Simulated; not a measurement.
**Br2H4N2Ti: single points with varied inputs**

How do the results and run time of Br2H4N2Ti respond when the settings are drawn wide?

Method: the settings change from run to run; program: unnamed code, Gaussian basis.

## (1) The molecule

The geometry comes from an earlier relaxation with PBE0-D4 in a triple-zeta def2 set; it is a stationary point, not always the lowest conformer.

9 atoms, charge 0, spin multiplicity 1.

Atoms are counted from 1 here; the program's logs count them from 0.

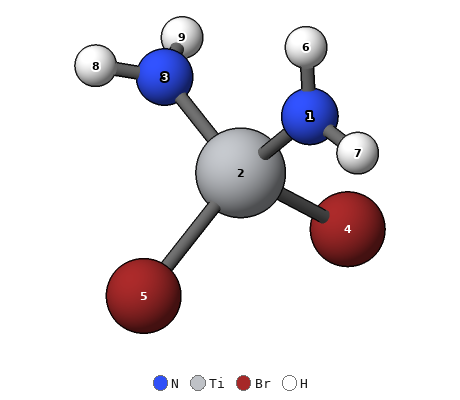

The structure; nitrogen blue, titanium light grey, bromine red, hydrogen white; atoms are numbered from 1 in the order of the file.

## (2) BHLYP/aug-cc-pVDZ

Set apart from the defaults: unrestricted orbitals, D3(BJ) dispersion, relativity set to scalar.

File in.yaml:

```yaml
crystal:
  periodic: [false, false, false]
  atoms:
    - {symbol: N, position_ang: [-0.895827, 0.929602, -0.883674]}
    - {symbol: Ti, position_ang: [0.407831, -0.271069, -0.342202]}
    - {symbol: N, position_ang: [0.191678, -0.453794, 1.484144]}
    - {symbol: Br, position_ang: [0.041663, -2.351652, -1.409595]}
    - {symbol: Br, position_ang: [2.543339, 0.633726, -0.814889]}
    - {symbol: H, position_ang: [-1.577224, 1.383109, -0.293521]}
    - {symbol: H, position_ang: [-1.005210, 1.214085, -1.849132]}
    - {symbol: H, position_ang: [0.720424, 0.066950, 2.171777]}
    - {symbol: H, position_ang: [-0.338073, -1.197357, 1.920094]}
basis:
  gaussian: {orbitals: aug-cc-pVDZ}
magnetization: {spin_polarized: true, initial_magnetization: 0}
hamiltonian: {xc: {name: BHLYP}, dispersion: d3bj, pseudopotentials: {relativity: scalar}}
output: {forces: true}
```

On the command line:

```
> dft run in.yaml --threads 4 --pin off --events-out ev --progress --plain --max-ram 11315MiB
```

The program printed:

```text
Functional definition: BHLYP
  name "BHLYP"
  cite "Becke, J. Chem. Phys. 98, 1372 (1993) doi:10.1063/1.464304"
  cite "Becke, Phys. Rev. A 38, 3098 (1988) doi:10.1103/PhysRevA.38.3098"
  cite "Lee, Yang & Parr, Phys. Rev. B 37, 785 (1988) doi:10.1103/PhysRevB.37.785"
  parameter a = 0.5
  exchange = (1 - a)*b88_x + a*exact_x
  correlation = lyp_c
2188 factors; integrals over basis functions are off by at most 8.3e-4 eV
mean field evaluation 1: about -167686.0229 eV, gradient 5.6e1 eV
mean field evaluation 2: about -167595.5394 eV, gradient 1.8e2 eV
mean field evaluation 4: about -167697.7378 eV, gradient 1.5e1 eV
mean field evaluation 8: about -167698.7560 eV, gradient 3.7e-1 eV
mean field evaluation 16: about -167698.7572 eV, gradient 1.6e-4 eV
mean field -167698.75717042 eV, -6162.8156557128 hartree, gradient 1.3e-5 eV, S^2 0.000000; 0 other end points of the search recorded, 0 dependent functions left out
the calculation of the forces begins
reference -167698.75743364 eV, -6162.8156653858 hartree; 55, 55 occupied and 158, 158 virtual orbitals, 2188 factors
Total energy: -167699.22550488 eV, -6162.8328666867 hartree
Relativity: scalar
Atom 0 at    -0.895827     0.929602    -0.883674 Å, force     0.083122    -0.069042    -0.003338 eV/Å
Atom 1 at     0.407831    -0.271069    -0.342202 Å, force    -0.187779     0.136000     0.112676 eV/Å
Atom 2 at     0.191678    -0.453794     1.484144 Å, force     0.083443    -0.051403    -0.092038 eV/Å
Atom 3 at     0.041663    -2.351652    -1.409595 Å, force     0.029179     0.117910     0.071732 eV/Å
Atom 4 at     2.543339     0.633726    -0.814889 Å, force    -0.121910    -0.062344     0.036019 eV/Å
Atom 5 at    -1.577224     1.383109    -0.293521 Å, force     0.120314    -0.081810    -0.096005 eV/Å
Atom 6 at    -1.005210     1.214085    -1.849132 Å, force     0.013776    -0.045171     0.167906 eV/Å
Atom 7 at     0.720424     0.066950     2.171777 Å, force    -0.098025    -0.077112    -0.119416 eV/Å
Atom 8 at    -0.338073    -1.197357     1.920094 Å, force     0.077882     0.132972    -0.077537 eV/Å
Dipole moment:    -0.497948     0.324943     0.463736 e Å
```

Wall time 20 s (4 threads of Arm Neoverse V1, shared host); peak memory 1.3 GiB.

Largest force 0.258 eV/Å, dipole 3.62 D, ⟨S²⟩ 0.000.

## (3) wB97X/cc-pVTZ

This run has density fitting with def2-universal-jkfit, relativity set to none.

Changes to in.yaml since step 2:

```diff
@@ -13,5 +13,4 @@
 basis:
-  gaussian: {orbitals: aug-cc-pVDZ}
-magnetization: {spin_polarized: true, initial_magnetization: 0}
-hamiltonian: {xc: {name: BHLYP}, dispersion: d3bj, pseudopotentials: {relativity: scalar}}
+  gaussian: {orbitals: cc-pVTZ, fitting: {mean_field: def2-universal-jkfit}}
+hamiltonian: {xc: {name: wB97X}, pseudopotentials: {relativity: none}}
 output: {forces: true}
```

The command is unchanged.

The program printed:

```text
Functional definition: wB97X
  name "wB97X"
  cite "Chai & Head-Gordon, J. Chem. Phys. 128, 084106 (2008) doi:10.1063/1.2834918"
  cite "Becke, J. Chem. Phys. 107, 8554 (1997) doi:10.1063/1.475007"
  parameter omega = 0.3/bohr
  parameter cx = 0.157706
  parameter cx1 = 0.726479
  parameter cx2 = 1.04760
  parameter cx3 = -5.70635
  parameter cx4 = 13.2794
  parameter css1 = -4.33879
  parameter css2 = 18.2308
  parameter css3 = -31.7430
  parameter css4 = 17.2901
  parameter cos1 = 2.37031
  parameter cos2 = -11.3995
  parameter cos3 = 6.58405
  parameter cos4 = -3.78132
  # The coefficients of nought are those of the uniform gas.
  exchange = spin_sum(e_x_unif_sr(omega)*poly(b97_u_x, 1 - cx, cx1, cx2, cx3, cx4)) + cx*exact_x_sr(omega)
      + exact_x_lr(omega)
  correlation = spin_sum(e_c_pw_same_spin*poly(b97_u_same, 1, css1, css2, css3, css4))
      + integral(e_c_pw_opposite_spin*poly(b97_u_opposite, 1, cos1, cos2, cos3, cos4))
1022 factors; integrals over basis functions are off by at most 8.5e-1 eV
1022 factors; integrals over basis functions are off by at most 2.2e-5 eV
mean field evaluation 1: about -166251.6261 eV, gradient 7.8e1 eV
mean field evaluation 2: about -166179.4940 eV, gradient 2.5e2 eV
mean field evaluation 4: about -166263.0265 eV, gradient 1.4e1 eV
mean field evaluation 8: about -166263.4253 eV, gradient 2.0e-1 eV
mean field evaluation 16: about -166263.4255 eV, gradient 1.9e-4 eV
mean field -166263.42552328 eV, -6110.0681905832 hartree, gradient 4.6e-5 eV, S^2 0.000000; 0 other end points of the search recorded, 0 dependent functions left out
the calculation of the forces begins
reference -166263.42547580 eV, -6110.0681888383 hartree; 55, 55 occupied and 215, 215 virtual orbitals, 1022 factors
Total energy: -166263.42547580 eV, -6110.0681888383 hartree
Atom 0 at    -0.895827     0.929602    -0.883674 Å, force    -0.042509     0.040478    -0.024745 eV/Å
Atom 1 at     0.407831    -0.271069    -0.342202 Å, force    -0.063605     0.047192     0.035917 eV/Å
Atom 2 at     0.191678    -0.453794     1.484144 Å, force     0.021549    -0.027871     0.049986 eV/Å
Atom 3 at     0.041663    -2.351652    -1.409595 Å, force    -0.010505    -0.066215    -0.024292 eV/Å
Atom 4 at     2.543339     0.633726    -0.814889 Å, force     0.065981     0.025094    -0.005909 eV/Å
Atom 5 at    -1.577224     1.383109    -0.293521 Å, force     0.034342    -0.021895    -0.035024 eV/Å
Atom 6 at    -1.005210     1.214085    -1.849132 Å, force     0.002691    -0.013273     0.054581 eV/Å
Atom 7 at     0.720424     0.066950     2.171777 Å, force    -0.032208    -0.025496    -0.031994 eV/Å
Atom 8 at    -0.338073    -1.197357     1.920094 Å, force     0.024265     0.041986    -0.018520 eV/Å
Dipole moment:    -0.514766     0.335611     0.480945 e Å
```

Wall time 19 s (4 threads of Arm Neoverse V1, shared host); peak memory 1.5 GiB.

Largest force 0.087 eV/Å, dipole 3.75 D.

## (4) B2GP-PLYP/cc-pVTZ-DK

Options: atoms shaken by 0.15 Å.

File in.yaml:

```yaml
crystal:
  periodic: [false, false, false]
  atoms:
    - {symbol: N, position_ang: [-1.149971, 0.974205, -0.719066]}
    - {symbol: Ti, position_ang: [0.520218, -0.374038, -0.206412]}
    - {symbol: N, position_ang: [0.084416, -0.548478, 1.570917]}
    - {symbol: Br, position_ang: [0.200387, -2.474850, -1.534033]}
    - {symbol: Br, position_ang: [2.552343, 0.649909, -1.034203]}
    - {symbol: H, position_ang: [-1.727065, 1.242998, -0.433192]}
    - {symbol: H, position_ang: [-1.100371, 1.337995, -1.802747]}
    - {symbol: H, position_ang: [0.509195, 0.012045, 2.246180]}
    - {symbol: H, position_ang: [-0.312419, -1.244508, 1.936507]}
basis:
  gaussian: {orbitals: cc-pVTZ-DK}
hamiltonian: {xc: {name: B2GP-PLYP}}
output: {forces: true}
```

Same command.

The program printed:

```text
Functional definition: B2GP-PLYP
  name "B2GP-PLYP"
  cite "Karton, Tarnopolsky, Lamère, Schatz & Martin, J. Phys. Chem. A 112, 12868 (2008) doi:10.1021/jp801805p"
  cite "Becke, Phys. Rev. A 38, 3098 (1988) doi:10.1103/PhysRevA.38.3098"
  cite "Lee, Yang & Parr, Phys. Rev. B 37, 785 (1988) doi:10.1103/PhysRevB.37.785"
  parameter a = 0.65
  parameter c = 0.36
  exchange = (1 - a)*b88_x + a*exact_x
  correlation = (1 - c)*lyp_c + c*(mp2_os + mp2_ss)
1730 factors; integrals over basis functions are off by at most 9.8e-4 eV
mean field evaluation 1: about -168050.5326 eV, gradient 8.7e1 eV
mean field evaluation 2: about -168050.5662 eV, gradient 8.7e1 eV
mean field evaluation 4: about -168062.4924 eV, gradient 4.6e1 eV
mean field evaluation 8: about -168066.4201 eV, gradient 1.0e0 eV
mean field evaluation 16: about -168066.4251 eV, gradient 1.1e-2 eV
mean field -168066.42512103 eV, -6176.3272036835 hartree, gradient 9.9e-6 eV, S^2 0.000000; 0 other end points of the search recorded, 0 dependent functions left out
25 core orbitals not correlated: weight in the atoms' cores, before any rotation towards them, 1.000 or more for the frozen orbitals, at most 0.000 for the correlated occupied ones
reference -168066.42526756 eV, -6176.3272090683 hartree; 30, 30 occupied and 215, 215 virtual orbitals, 1730 factors
second order -43.07664921 eV of doubles, -0.00000000 eV of singles
the calculation of the forces begins
Total energy: -168081.93286128 eV, -6176.8971026259 hartree
Relativity: scalar
Atom 0 at    -1.149971     0.974205    -0.719066 Å, force    38.452353   -17.129922   -21.376345 eV/Å
Atom 1 at     0.520218    -0.374038    -0.206412 Å, force    -3.134586     1.707573    -2.747381 eV/Å
Atom 2 at     0.084416    -0.548478     1.570917 Å, force     3.906152     5.637502    -4.271406 eV/Å
Atom 3 at     0.200387    -2.474850    -1.534033 Å, force     0.186712     1.193573     0.954437 eV/Å
Atom 4 at     2.552343     0.649909    -1.034203 Å, force    -0.592723    -0.289253     0.547703 eV/Å
Atom 5 at    -1.727065     1.242998    -0.433192 Å, force   -35.282891    16.153720    18.273380 eV/Å
Atom 6 at    -1.100371     1.337995    -1.802747 Å, force    -0.025213    -1.384349     3.738413 eV/Å
Atom 7 at     0.509195     0.012045     2.246180 Å, force     0.720034     1.213528     1.256521 eV/Å
Atom 8 at    -0.312419    -1.244508     1.936507 Å, force    -4.229837    -7.102372     3.624678 eV/Å
Dipole moment:    -0.243699     0.203106     0.660884 e Å
```

Wall time 44 s (4 threads of Arm Neoverse V1, shared host); peak memory 1.2 GiB.

Largest force 47.212 eV/Å, dipole 3.52 D.

## (5) PBE-QIDH/def2-TZVP

This run has unrestricted orbitals.

File in.yaml:

```yaml
crystal:
  periodic: [false, false, false]
  atoms:
    - {symbol: N, position_ang: [-0.895827, 0.929602, -0.883674]}
    - {symbol: Ti, position_ang: [0.407831, -0.271069, -0.342202]}
    - {symbol: N, position_ang: [0.191678, -0.453794, 1.484144]}
    - {symbol: Br, position_ang: [0.041663, -2.351652, -1.409595]}
    - {symbol: Br, position_ang: [2.543339, 0.633726, -0.814889]}
    - {symbol: H, position_ang: [-1.577224, 1.383109, -0.293521]}
    - {symbol: H, position_ang: [-1.005210, 1.214085, -1.849132]}
    - {symbol: H, position_ang: [0.720424, 0.066950, 2.171777]}
    - {symbol: H, position_ang: [-0.338073, -1.197357, 1.920094]}
basis:
  gaussian: {orbitals: def2-TZVP}
magnetization: {spin_polarized: true, initial_magnetization: 0}
hamiltonian: {xc: {name: PBE-QIDH}}
```

The command is unchanged.

The program printed:

```text
Functional definition: PBE-QIDH
  name "PBE-QIDH"
  cite "Brémond, Sancho-García, Pérez-Jiménez & Adamo, J. Chem. Phys. 141, 031101 (2014) doi:10.1063/1.4890314"
  cite "Perdew, Burke & Ernzerhof, Phys. Rev. Lett. 77, 3865 (1996) doi:10.1103/PhysRevLett.77.3865"
  parameter a = 3^(-1/3)
  parameter c = 1/3
  exchange = (1 - a)*pbe_x + a*exact_x
  correlation = (1 - c)*pbe_c + c*(mp2_os + mp2_ss)
1649 factors; integrals over basis functions are off by at most 1.1e-3 eV
mean field evaluation 1: about -166190.1008 eV, gradient 5.0e1 eV
mean field evaluation 2: about -166190.1926 eV, gradient 5.0e1 eV
mean field evaluation 4: about -166198.7141 eV, gradient 1.6e1 eV
mean field evaluation 8: about -166199.8064 eV, gradient 1.2e0 eV
mean field evaluation 16: about -166199.8144 eV, gradient 2.7e-3 eV
mean field -166199.81442687 eV, -6107.7305259073 hartree, gradient 1.0e-5 eV, S^2 0.000000; 0 other end points of the search recorded, 0 dependent functions left out
25 core orbitals not correlated: weight in the atoms' cores, before any rotation towards them, 1.000 or more for the frozen orbitals, at most 0.000 for the correlated occupied ones
reference -166199.81444063 eV, -6107.7305264128 hartree; 30, 30 occupied and 172, 172 virtual orbitals, 1649 factors
second order -42.72771194 eV of doubles, -0.00000000 eV of singles
Total energy: -166214.05701128 eV, -6108.2539312301 hartree
```

Run time: 17 s. Hardware: 4 threads of Arm Neoverse V1, shared host; peak memory 1.1 GiB.

⟨S²⟩ 0.000.

(Continued in part 2 of 2.)
